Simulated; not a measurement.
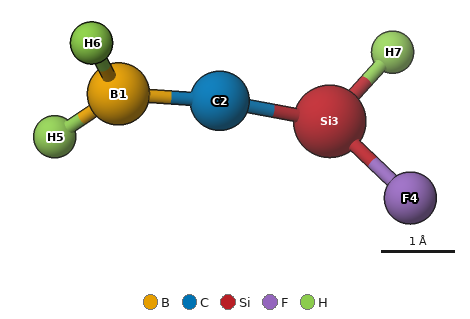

*The structure as given in the input (ball-and-stick view, seen at a tilt; atoms are numbered from 1 in the order of the input).*

# Single-point calculation of CH3BFSi (charge −1)

- system: CH3BFSi, charge −1
- method: RKS r2SCAN-D4/def2-TZVPPD

The geometry comes from this level: PBE0-D4/def2-TZVPD.

## Input file
```yaml
crystal:
  periodic: [false, false, false]
  atoms:
    - {symbol: B, position_ang: [-0.918252, 1.332829, -0.096844]}
    - {symbol: C, position_ang: [-0.073165, 0.178192, 0.056772]}
    - {symbol: Si, position_ang: [0.834101, -1.213196, -0.055568]}
    - {symbol: F, position_ang: [0.424550, -2.687654, 0.532612]}
    - {symbol: H, position_ang: [-1.537666, 1.574622, -1.116057]}
    - {symbol: H, position_ang: [-1.044606, 2.142949, 0.805974]}
    - {symbol: H, position_ang: [2.315040, -1.327743, -0.126887]}
basis:
  gaussian: {orbitals: "def2-TZVPPD.json"}
total_charge: -1
hamiltonian: {xc: r2scan, dispersion: d4}
```

Run on 2 threads of AMD EPYC, 15 GiB of memory available, shared host.

Launch command:
```bash
dft run in.yaml --threads 2 --pin off --events-out ev --progress --plain --max-ram 4352MiB
```

## Output
```
Functional definition: r2SCAN
  name "r2SCAN"
  cite "Furness, Kaplan, Ning, Perdew & Sun, J. Phys. Chem. Lett. 11, 8208 (2020) doi:10.1021/acs.jpclett.0c02405"
  cite "Furness, Kaplan, Ning, Perdew & Sun, J. Phys. Chem. Lett. 11, 9248 (2020) doi:10.1021/acs.jpclett.0c03077"
  parent r2scan
  parameter k0 = 0.174
  parameter k1 = 0.065
  parameter a1 = 4.9479
  exchange = r2scan_x(k0 = k0, k1 = k1, a1 = a1)
  correlation = r2scan_c
1018 factors; their error is unknown
mean field evaluation 1: about -12342.7819 eV, gradient 6.7e1 eV
mean field evaluation 2: about -12201.2670 eV, gradient 1.7e2 eV
mean field evaluation 4: about -12355.5487 eV, gradient 1.5e1 eV
mean field evaluation 8: about -12356.2541 eV, gradient 3.3e-1 eV
mean field evaluation 16: about -12356.2384 eV, gradient 1.5e-4 eV
mean field -12356.23840326 eV, -454.0833859607 hartree, gradient 1.7e-5 eV, S^2 0.000000; 0 other end points of the search recorded, 0 dependent functions left out
reference -12356.23842202 eV, -454.0833866501 hartree; 19, 19 occupied and 194, 194 virtual orbitals, 1018 factors
Total energy: -12356.27356433 eV, -454.0846781060 hartree
```

## Key numbers

- outcome: converged
- total energy: −12356.2736 eV
- mean-field energy: −12356.2384 eV
- dispersion energy: −0.0351 eV
- SCF solution under orbital rotations: stable
- wall time: 3.1 s (CPU time 5.8 s)
- peak memory: 0.26 GiB
